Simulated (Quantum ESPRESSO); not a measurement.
# PbS (Galena): functionals and potentials for phonons, part 2 of 5

Wanted: the same phonon run on PbS (Galena) at several levels.

Quantum ESPRESSO 7.5; DFT LDA, scalar-relativistic, plane waves, PseudoDojo norm-conserving pseudopotentials.

So far. Step 2 (A first look): A gap of 0.24 eV on this mesh is too small to trust, so smearing is kept; the start stands at -2.7 GPa. Step 4 (Ground state): The cell stands at -0.0030 GPa, close enough for phonons.

The database entry behind the starting cell differs from later determinations by our own check (about 0.1 % short), so it need not match the best structure at ambient conditions.

## (5) Linear response at Γ

At q = 0 one unit cell holds all displacements; symmetry groups them into irreducible representations that are solved one by one. With smeared occupations no response to a homogeneous field can be asked.

Input file ph.in:

```
phonons
&INPUTPH
  prefix       = 'x'
  outdir       = './tmp'
  fildyn       = 'g.dyn'
  tr2_ph       = 1.0d-18
  alpha_mix(1) = 0.4
  nmix_ph      = 8
/
0.000000000000 0.000000000000 0.000000000000
```

Command:

```bash
OMP_NUM_THREADS=1 mpirun -n 4 ph.x -nk 4 -in ph.in > ph.out
```

What it wrote:

```text
[banners, grids, parts of the stress and lines that vanish by symmetry left out]
[banner, memory and clock lines left out]
Program PHONON v.7.5

     ./tmp/x.save/

     IMPORTANT: XC functional enforced from input :
     Exchange-correlation= PW
                           (   1   4   0   0   0   0   0)
     Any further DFT definition will be discarded
     Please, verify this is what you really want

     G-vector sticks info

     Reading collected, re-writing distributed wavefunctions in ./tmp/

     Number and degeneracy of irreps per q-point
       N         xq(1)         xq(2)         xq(3)   N irreps
       1   0.000000000   0.000000000   0.000000000       2
        3   3

     Calculation of q =    0.0000000   0.0000000   0.0000000

     phonons

     bravais-lattice index     =            0
     lattice parameter (alat)  =       7.8122  a.u.
     unit-cell volume          =     337.1300 (a.u.)^3
     number of atoms/cell      =            2
     number of atomic types    =            2
     kinetic-energy cut-off    =      56.0000  Ry
     charge density cut-off    =     224.0000  Ry
     convergence threshold     =      1.0E-18
     beta                      =       0.4000
     number of iterations used =            8
     Exchange-correlation= PW
                           (   1   4   0   0   0   0   0)

     celldm(1)=    7.81215  celldm(2)=    0.00000  celldm(3)=    0.00000
     celldm(4)=    0.00000  celldm(5)=    0.00000  celldm(6)=    0.00000

     crystal axes: (cart. coord. in units of alat)
               a(1) = ( -0.7071  0.0000  0.7071 )
               a(2) = (  0.0000  0.7071  0.7071 )
               a(3) = ( -0.7071  0.7071  0.0000 )

     reciprocal axes: (cart. coord. in units 2 pi/alat)
               b(1) = ( -0.7071 -0.7071  0.7071 )
               b(2) = (  0.7071  0.7071  0.7071 )
               b(3) = ( -0.7071  0.7071 -0.7071 )

     Atoms inside the unit cell:

     Cartesian axes

     site n.  atom      mass           positions (alat units)
        1  Pb    207.2000   tau(    1) = (    0.00000    0.00000    0.00000  )
        2  S      32.0600   tau(    2) = (   -0.70711    0.70711    0.70711  )

     Computing dynamical matrix for
                    q = (   0.0000000   0.0000000   0.0000000 )

     49 Sym.Ops. (with q -> -q+G )

     G cutoff =  346.2819  (  19195 G-vectors)     FFT grid: ( 40, 40, 40)

     number of k points=    72  Gaussian smearing, width (Ry)=  0.0020
                       cart. coord. in units 2pi/alat
        k(    1) = (   0.0000000   0.0000000   0.0000000), wk =   0.0011574
        k(    2) = (  -0.0589256   0.0589256  -0.0589256), wk =   0.0092593
        k(    3) = (  -0.1178511   0.1178511  -0.1178511), wk =   0.0092593
        [... further k-points left out ...]

     PseudoPot. # 1 for Pb read from file:
     ./pseudo/Pb.upf
     Pseudo is Norm-conserving + core correction, Zval = 14.0
     Using radial grid of 1638 points,  6 beta functions with:
                l(1) =   0
                l(2) =   0
                l(3) =   1
                l(4) =   1
                l(5) =   2
                l(6) =   2

     PseudoPot. # 2 for S  read from file:
     ./pseudo/S.upf
     Pseudo is Norm-conserving + core correction, Zval =  6.0
     Using radial grid of 1132 points,  6 beta functions with:
                l(1) =   0
                l(2) =   0
                l(3) =   1
                l(4) =   1
                l(5) =   2
                l(6) =   2

     Mode symmetry, O_h (m-3m)  point group:

     Atomic displacements:
     There are    2 irreducible representations

     Representation     1      3 modes -  To be done

     Representation     2      3 modes -  To be done

     Alpha used in Ewald sum =   2.2000

     Representation #   1 modes #   1   2   3

     Self-consistent Calculation
      iter #   1   av.it.:   6.5
      thresh= 1.000E-02 alpha_mix =  0.400 |ddv_scf|^2 =  2.018E-07
      iter #   2   av.it.:  13.5
      thresh= 4.492E-05 alpha_mix =  0.400 |ddv_scf|^2 =  7.381E-09
      iter #   3   av.it.:  13.7
      thresh= 8.591E-06 alpha_mix =  0.400 |ddv_scf|^2 =  7.644E-10
      iter #   4   av.it.:  13.0
      thresh= 2.765E-06 alpha_mix =  0.400 |ddv_scf|^2 =  8.543E-11
      iter #   5   av.it.:  13.5
      thresh= 9.243E-07 alpha_mix =  0.400 |ddv_scf|^2 =  7.158E-13
      iter #   6   av.it.:  14.4
      thresh= 8.460E-08 alpha_mix =  0.400 |ddv_scf|^2 =  4.909E-15
      iter #   7   av.it.:  13.6
      thresh= 7.006E-09 alpha_mix =  0.400 |ddv_scf|^2 =  7.603E-16
      iter #   8   av.it.:  14.7
      thresh= 2.757E-09 alpha_mix =  0.400 |ddv_scf|^2 =  1.700E-18
      iter #   9   av.it.:  14.2
      thresh= 1.304E-10 alpha_mix =  0.400 |ddv_scf|^2 =  1.142E-19

     End of self-consistent calculation

     Convergence has been achieved

     Representation #   2 modes #   4   5   6

     Self-consistent Calculation
      iter #   1   av.it.:   9.3
      thresh= 1.000E-02 alpha_mix =  0.400 |ddv_scf|^2 =  2.902E-06
      iter #   2   av.it.:  14.2
      thresh= 1.703E-04 alpha_mix =  0.400 |ddv_scf|^2 =  1.342E-08
      iter #   3   av.it.:  13.6
      thresh= 1.158E-05 alpha_mix =  0.400 |ddv_scf|^2 =  2.468E-09
      iter #   4   av.it.:  14.0
      thresh= 4.968E-06 alpha_mix =  0.400 |ddv_scf|^2 =  1.456E-10
      iter #   5   av.it.:  13.8
      thresh= 1.207E-06 alpha_mix =  0.400 |ddv_scf|^2 =  4.455E-12
      iter #   6   av.it.:  13.7
      thresh= 2.111E-07 alpha_mix =  0.400 |ddv_scf|^2 =  1.740E-14
      iter #   7   av.it.:  13.1
      thresh= 1.319E-08 alpha_mix =  0.400 |ddv_scf|^2 =  3.411E-15
      iter #   8   av.it.:  13.6
      thresh= 5.840E-09 alpha_mix =  0.400 |ddv_scf|^2 =  6.633E-18
      iter #   9   av.it.:  14.1
      thresh= 2.575E-10 alpha_mix =  0.400 |ddv_scf|^2 =  5.633E-19

     End of self-consistent calculation

     Convergence has been achieved

     Number of q in the star =    1
     List of q in the star:
          1   0.000000000   0.000000000   0.000000000

     Diagonalizing the dynamical matrix

     q = (    0.000000000   0.000000000   0.000000000 )

 **************************************************************************
     freq (    1) =      -0.037555 [THz] =      -1.252694 [cm-1]
     freq (    2) =      -0.037555 [THz] =      -1.252694 [cm-1]
     freq (    3) =      -0.037555 [THz] =      -1.252694 [cm-1]
     freq (    4) =       2.079485 [THz] =      69.364164 [cm-1]
     freq (    5) =       2.079485 [THz] =      69.364164 [cm-1]
     freq (    6) =       2.079485 [THz] =      69.364164 [cm-1]
 **************************************************************************

     Mode symmetry, O_h (m-3m)  point group:

     freq (   1-   3) =         -1.3  [cm-1]   --> T_1u G_15  G_4- I
     freq (   4-   6) =         69.4  [cm-1]   --> T_1u G_15  G_4- I
```

Run time: 1.8 min. Hardware: 4 MPI ranks of AMD EPYC 7B13 (Zen 3), shared host; 7 min of CPU time.

This step gave:

- largest acoustic frequency at the zone centre before the sum rule: -1.25 cm⁻¹
- highest optical zone-centre mode (no LO-TO term): 69.36 cm⁻¹
- lowest optical zone-centre mode: 69.36 cm⁻¹

The acoustic modes at Γ come out as far as 1.2 cm⁻¹ from zero, where they should vanish, a small numerical error.

## (6) Zone-centre analysis

A rigid shift of the crystal must cost nothing, but grids and finite bases break this; the acoustic sum rule is imposed before the matrix is diagonalised again.

Input file dynmat.in:

```
&INPUT
  fildyn = 'g.dyn'
  asr    = 'simple'
  fileig = 'dynmat.eig'
/
```

Command:

```bash
dynmat.x -in dynmat.in > dynmat.out
```

What it wrote:

```text
[banner, memory and clock lines left out]
Program DYNMAT v.7.5

     Reading Dynamical Matrix from file g.dyn
     ...Force constants read
     ...epsilon and Z* not read (not found on file)
     A direction for q was not specified:TO-LO splitting will be absent

     Polarizability (A^3 units)
     multiply by 1.000000 for Clausius-Mossotti correction
         0.000000    0.000000    0.000000
         0.000000    0.000000    0.000000
         0.000000    0.000000    0.000000

     IR activities are in (D/A)^2/amu units

# mode   [cm-1]    [THz]      IR
    1     -0.00   -0.0000    0.0000
    2     -0.00   -0.0000    0.0000
    3     -0.00   -0.0000    0.0000
    4     69.37    2.0797    0.0000
    5     69.37    2.0797    0.0000
    6     69.37    2.0797    0.0000
```

Run time: 0.65 s. Hardware: 1 thread.

Read from the output:

```yaml
highest_optical_zone_centre_mode_no_lo_to_term: 69.37 cm⁻¹
lowest_optical_zone_centre_mode: 69.37 cm⁻¹
```

Unit eigenvectors of the mass-weighted matrix after the sum rule; no LO-TO term. Modes at Γ, with each element's share of the kinetic energy:

```tsv
mode	frequency (cm⁻¹)	symmetry	Pb %	S %
1	0.0	acoustic	87	13
2	0.0	acoustic	87	13
3	0.0	acoustic	87	13
4	69.4	T1u	13	87
5	69.4	T1u	13	87
6	69.4	T1u	13	87
```

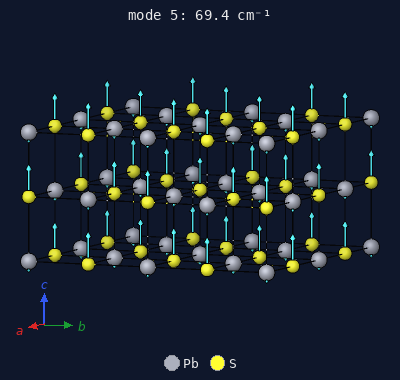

Displacement patterns of mode 5 at Γ; arrows are exaggerated. 2×2×1 conventional cells are drawn. Some periodic images of atoms are drawn too.

The rule moves no optical mode by more than 0.1 cm⁻¹.

## (7) Relaxation, PBE, PseudoDojo NC

Each level has its own equilibrium cell, and frequencies belong to that cell.

The potential files change with the level, under the same file names as before.

This step: DFT PBE, scalar-relativistic, plane waves, PseudoDojo norm-conserving pseudopotentials (Quantum ESPRESSO 7.5).

Input file relax.in:

```
&CONTROL
  calculation   = 'vc-relax'
  prefix        = 'x'
  outdir        = './tmp'
  pseudo_dir    = './pseudo'
  tprnfor       = .true.
  tstress       = .true.
  forc_conv_thr = 2.0d-05
  etot_conv_thr = 1.0d-07
  nstep         = 40
/
&SYSTEM
  ibrav       = 0
  nat         = 2
  ntyp        = 2
  ecutwfc     = 74
  occupations = 'smearing'
  smearing    = 'gaussian'
  degauss     = 0.002
/
&ELECTRONS
  conv_thr         = 1.0d-11
  mixing_beta      = 0.7
  electron_maxstep = 100
/
&IONS
/
&CELL
  press_conv_thr = 0.2
/
ATOMIC_SPECIES
 Pb    207.2000  Pb.upf
 S      32.0600  S.upf
CELL_PARAMETERS angstrom
    -2.923189136    0.000000000    2.923189136
     0.000000000    2.923189136    2.923189136
    -2.923189136    2.923189136    0.000000000
ATOMIC_POSITIONS crystal
 Pb     0.000000000   0.000000000   0.000000000
 S      0.500000000   0.500000000   0.500000000
K_POINTS automatic
 10 10 10 0 0 0
```

Command:

```bash
OMP_NUM_THREADS=1 mpirun -n 4 pw.x -nk 4 -in relax.in > relax.out
```

What it wrote:

```text
[banners, grids, parts of the stress and lines that vanish by symmetry left out]
[banner, memory and clock lines left out]
Program PWSCF v.7.5

[...]
kinetic-energy cutoff     =      74.0000  Ry
     charge density cutoff     =     296.0000  Ry
     scf convergence threshold =      1.0E-11
[...]
energy convergence thresh.=      1.0E-07
     force convergence thresh. =      2.0E-05
     press convergence thresh. =      2.0E-01
     Exchange-correlation= PBE
                           (   1   4   3   4   0   0   0)
[...]
48 Sym. Ops., with inversion, found
[...]
number of k points=    47  Gaussian smearing, width (Ry)=  0.0020
[...]
End of self-consistent calculation
[...]
the Fermi energy is     9.5743 ev
!    total energy              =    -162.84781509 Ry
[...]
scf convergence threshold =      1.0E-13
[...]
press convergence thresh. =      2.0E-01
     Exchange-correlation= PBE
                           (   1   4   3   4   0   0   0)
[...]
48 Sym. Ops., with inversion, found
[...]
number of k points=    47  Gaussian smearing, width (Ry)=  0.0020
[...]
c_bands:  1 eigenvalues not converged
[...]
End of self-consistent calculation
[...]
the Fermi energy is     8.4476 ev
!    total energy              =    -162.85260717 Ry
[...]
convergence has been achieved in  13 iterations
[...]
atom    1 type  1   force =    -0.00000000   -0.00000000    0.00000000
     atom    2 type  2   force =     0.00000000    0.00000000    0.00000000
     Total force =     0.000000     Total SCF correction =     0.000000
[...]
total   stress  (Ry/bohr**3)                   (kbar)     P=       -0.03
[...]
XML data file, charge density, pseudopotentials, collected wavefunctions
```

Elapsed: 57 s, on 4 MPI ranks; 3.8 min of CPU time.

Step by step:

```tsv
step	energy less that of the first step (eV)	largest force (eV/Å)	pressure (GPa)	volume (Å³)
1	0.0000	0.0000	5.22	49.96
2	-0.0357	0.0000	3.35	51.30
3	-0.0584	0.0000	1.52	52.80
4	-0.0651	0.0000	0.13	54.13
5	-0.0652	0.0000	0.01	54.25
6	-0.0652	0.0000	0.00	54.26
7	-0.0652	0.0000	0.00	54.26
```

```tsv
conventional cell, symmetrised	before	after	change
a (Å)	5.846	6.010	+2.8 %
b (Å)	5.846	6.010	+2.8 %
c (Å)	5.846	6.010	+2.8 %
volume (Å³/atom)	24.98	27.13	+8.6 %
```

Final coordinates:

```
Pb S
1.0
    -3.00478    0.00000    3.00478
     0.00000    3.00478    3.00478
    -3.00478    3.00478    0.00000
Pb S
1 1
Direct
  0.00000 0.00000 0.00000
  0.50000 0.50000 0.50000
```

Read from the output:

```
volume per atom   : 27.13 Å³
gap on the k-mesh : 0.5040 eV
```

The volume changes by +8.6 % from the cell with which this run began.

## (8) Self-consistent run for the response, PBE, PseudoDojo NC

Input file scf.in:

```
&CONTROL
  calculation = 'scf'
  prefix      = 'x'
  outdir      = './tmp'
  pseudo_dir  = './pseudo'
  tprnfor     = .true.
  tstress     = .true.
/
&SYSTEM
  ibrav       = 0
  nat         = 2
  ntyp        = 2
  ecutwfc     = 62.0
  occupations = 'smearing'
  smearing    = 'gaussian'
  degauss     = 0.002
/
&ELECTRONS
  conv_thr         = 1.0d-12
  mixing_beta      = 0.7
  electron_maxstep = 100
/
ATOMIC_SPECIES
 Pb    207.2000  Pb.upf
 S      32.0600  S.upf
CELL_PARAMETERS angstrom
    -3.004782121    0.000000000    3.004782121
     0.000000000    3.004782121    3.004782121
    -3.004782121    3.004782121    0.000000000
ATOMIC_POSITIONS crystal
 Pb     0.000000000   0.000000000   0.000000000
 S      0.500000000   0.500000000   0.500000000
K_POINTS automatic
 12 12 12 0 0 0
```

Command:

```bash
OMP_NUM_THREADS=1 mpirun -n 4 pw.x -nk 4 -in scf.in > scf.out
```

What it wrote:

```text
[banners, grids, parts of the stress and lines that vanish by symmetry left out]
[banner, memory and clock lines left out]
Program PWSCF v.7.5

[...]
kinetic-energy cutoff     =      62.0000  Ry
     charge density cutoff     =     248.0000  Ry
     scf convergence threshold =      1.0E-12
[...]
Exchange-correlation= PBE
                           (   1   4   3   4   0   0   0)
[...]
48 Sym. Ops., with inversion, found
[...]
number of k points=    72  Gaussian smearing, width (Ry)=  0.0020
[...]
End of self-consistent calculation
[...]
the Fermi energy is     8.4476 ev
!    total energy              =    -162.85258587 Ry
[...]
convergence has been achieved in  15 iterations
[...]
atom    1 type  1   force =     0.00000000    0.00000000    0.00000000
     atom    2 type  2   force =    -0.00000000    0.00000000   -0.00000000
     Total force =     0.000000     Total SCF correction =     0.000000
[...]
total   stress  (Ry/bohr**3)                   (kbar)     P=       -0.05
[...]
XML data file, charge density, pseudopotentials, collected wavefunctions
```

It took 17 s on 4 MPI ranks.

Numbers from this step:

```
pressure          : -0.005 GPa
gap on the k-mesh : 0.5039 eV
```

## (9) Self-consistent run for the response, PBE, PseudoDojo NC

Edit scf.in of step 8 so:

```diff
@@ -13,5 +13,4 @@
   ecutwfc     = 62.0
-  occupations = 'smearing'
-  smearing    = 'gaussian'
-  degauss     = 0.002
+  occupations = 'fixed'
+  nbnd        = 12
 /
```

What it wrote:

```text
[banners, grids, parts of the stress and lines that vanish by symmetry left out]
[banner, memory and clock lines left out]
Program PWSCF v.7.5

[...]
kinetic-energy cutoff     =      62.0000  Ry
     charge density cutoff     =     248.0000  Ry
     scf convergence threshold =      1.0E-12
[...]
Exchange-correlation= PBE
                           (   1   4   3   4   0   0   0)
[...]
48 Sym. Ops., with inversion, found
[...]
number of k points=    72
[...]
End of self-consistent calculation
[...]
highest occupied, lowest unoccupied level (ev):     8.0515    8.5554
!    total energy              =    -162.85258587 Ry
[...]
convergence has been achieved in  12 iterations
[...]
atom    1 type  1   force =    -0.00000000   -0.00000000    0.00000000
     atom    2 type  2   force =    -0.00000000    0.00000000    0.00000000
     Total force =     0.000000     Total SCF correction =     0.000000
[...]
total   stress  (Ry/bohr**3)                   (kbar)     P=       -0.05
[...]
XML data file, charge density, pseudopotentials, collected wavefunctions
```

Wall time 14 s (4 MPI ranks); 54 s of CPU time.

## (10) Zone-centre response, PBE, PseudoDojo NC

It starts from a fresh copy of the ground state of step 9.

Input file ph.in:

```
phonons
&INPUTPH
  prefix = 'x'
  outdir = './tmp'
  fildyn = 'g.dyn'
  tr2_ph = 1.0d-18
  epsil  = .true.
/
0.000000000000 0.000000000000 0.000000000000
```

Command:

```bash
OMP_NUM_THREADS=1 mpirun -n 4 ph.x -nk 4 -in ph.in > ph.out
```

What it wrote:

```text
[banners, grids, parts of the stress and lines that vanish by symmetry left out]
[banner, memory and clock lines left out]
Program PHONON v.7.5

[...]
Exchange-correlation= PBE
                           (   1   4   3   4   0   0   0)
[...]
kinetic-energy cut-off    =      62.0000  Ry
     charge density cut-off    =     248.0000  Ry
     convergence threshold     =      1.0E-18
[...]
Exchange-correlation= PBE
                           (   1   4   3   4   0   0   0)
[...]
q = (   0.0000000   0.0000000   0.0000000 )
     49 Sym.Ops. (with q -> -q+G )
     G cutoff =  405.0845  (  24045 G-vectors)     FFT grid: ( 45, 45, 45)
     number of k points=    72
[...]
Mode symmetry, O_h (m-3m)  point group:
[...]
Dielectric constant
[...]
End of electric fields calculation
          Dielectric constant in cartesian axis
          (      16.067831314       0.000000000      -0.000000000 )
[...]
Ey  (       -0.00000        4.34459        0.00000 )
      Ez  (       -0.00000        0.00000        4.34459 )
           atom    2  S     Mean Z*:       -4.34342
      Ex  (       -4.34342       -0.00000       -0.00000 )
      Ey  (       -0.00000       -4.34342        0.00000 )
      Ez  (       -0.00000        0.00000       -4.34342 )
          Effective charges Sum: Mean:        0.00118
[...]
Effective charges (d Force / dE) in cartesian axis with asr applied:
           atom    1  Pb    Mean Z*:        4.34400
[...]
atom    2  S     Mean Z*:       -4.34400
[...]
q = (    0.000000000   0.000000000   0.000000000 )
[...]
freq (    1) =      -0.031859 [THz] =      -1.062703 [cm-1]
     freq (    2) =      -0.031859 [THz] =      -1.062703 [cm-1]
     freq (    3) =      -0.031859 [THz] =      -1.062703 [cm-1]
     freq (    4) =       1.462808 [THz] =      48.794026 [cm-1]
     freq (    5) =       1.462808 [THz] =      48.794026 [cm-1]
     freq (    6) =       1.462808 [THz] =      48.794026 [cm-1]
[...]
Mode symmetry, O_h (m-3m)  point group:
     freq (   1-   3) =         -1.1  [cm-1]   --> T_1u G_15  G_4- I
     freq (   4-   6) =         48.8  [cm-1]   --> T_1u G_15  G_4- I
```

Elapsed: 4.5 min, on 4 MPI ranks; 18 min of CPU time.

This step gave:

```yaml
miss_of_the_charge_sum_rule: 0.001170 e
largest_acoustic_frequency_at_the_zone_centre_before_the_sum_rule: -1.06 cm⁻¹
highest_optical_zone_centre_mode_no_lo_to_term: 48.79 cm⁻¹
lowest_optical_zone_centre_mode: 48.79 cm⁻¹
mean_high_frequency_dielectric_constant: 16.07
largest_born_charge_in_size_third_of_the_trace: 4.345 e
```

Born charge (rows field, columns displacement), before the sum rule (e), principal values of the symmetric part by kind of site:

```tsv
atom	atoms with these values	low	middle	high	mean
Pb1	1	4.34	4.34	4.34	4.34
S2	1	-4.34	-4.34	-4.34	-4.34
```

In full for Pb1:

```
4.34 0.00 0.00
0.00 4.34 0.00
0.00 0.00 4.34
```

The acoustic modes at Γ come out as far as 1.1 cm⁻¹ from zero, where they should vanish, a small numerical error; the Born charges miss their sum rule by 0.0012 e, which is good.

(Continued in part 3 of 5.)

[Host names and launcher messages were left out of these logs when they were recorded.]

[Logs are printed without paths, hosts, clocks, repeated set-up lines and the standing remarks that a program may print on its own settings, such as how far it seeks lower states.]

[Hosts, paths, dates, database ids (printed as entryN), source tags and the programs' standing remarks are cut or masked in the printed files.]
